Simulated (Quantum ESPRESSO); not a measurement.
# ZrO₂: infrared lines

ZrO₂ (space group Fm3̄m, No. 225); a = 5.024 Å. The modes were computed with LDA in Quantum ESPRESSO, at the computed lattice constants. Each line is drawn with a width of 12 cm⁻¹, chosen for the plot; the lines are those of transverse modes, and the longitudinal ones of polar modes lie higher.

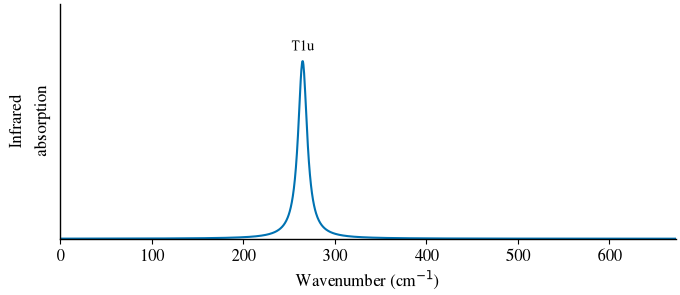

Of the 9 modes at the zone centre three are acoustic. The other 6 lie at two frequencies. Only the T1u mode at 265.0 cm⁻¹ shows in the infrared spectrum.

| frequency (cm⁻¹) | modes | symmetry | infrared (strongest = 100) |
| --- | --- | --- | --- |
| 265.0 | 3 | T1u | 100 |
| 582.8 | 3 | T2g | 0 |

Pure ZrO₂ takes this form only at high temperature.

Measured cost of this study's runs, whether or not they are used above (LDA, ZrO2, 3 atoms, k-mesh 8×8×8, cutoff 92 Ry), on shared hosts:

| program | run | hardware | wall time |
| --- | --- | --- | --- |
| Quantum ESPRESSO's pw.x | SCF | 4 MPI ranks of Arm Neoverse V1 | 13 s |
| Quantum ESPRESSO's ph.x | phonons by linear response | 4 MPI ranks of Arm Neoverse V1 | 4.8 min |
| Quantum ESPRESSO's dynmat.x | zone-centre modes, IR and Raman | 1 thread of Arm Neoverse V1 | 0.47 s |

Each time is that of one step. Some steps read the files of earlier runs, which need not all be listed here.

[This study's Quantum ESPRESSO runs used version 7.5.]
